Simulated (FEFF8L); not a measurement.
# EXAFS of SmIr₂Si₂ at the Sm L₃ edge

SmIr₂Si₂ (space group I4/mmm, No. 139); a = 4.063 Å and c = 10.016 Å. The EXAFS of the Sm atoms was computed with FEFF from the structure: scattering paths within 6.5 Å, amplitude factor 0.9. Left: the oscillations, weighted by k². Right: the size of their Fourier transform over k from 3 to 11 1/Å. Ticks at the foot mark the neighbours' distances.

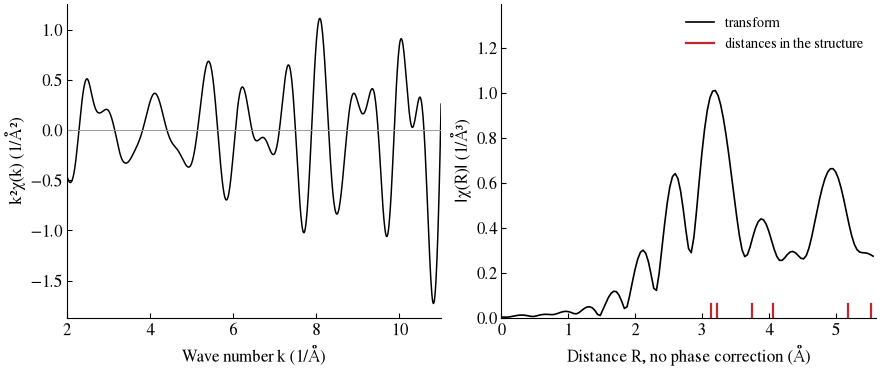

The nearest neighbours are eight Si at 3.13 Å, eight Ir at 3.22 Å, two Si at 3.76 Å and four Sm at 4.06 Å. The transform's peaks needn't stand at these distances: no phase correction is made, shells interfere, scattering over several neighbours adds peaks of its own, and a heavy neighbour alone can give two peaks. The highest peak lies at 3.18 Å. The damping is that of 20 K in a Debye model with an assumed Debye temperature of 210 K. As all pairs share one Debye temperature, stiff bonds come out too soft and soft ones too stiff.

Measured cost: 11 s on 1 thread of Arm Neoverse V1, shared host (FEFF8L, EXAFS paths, SmSi2Ir2, core hole full).
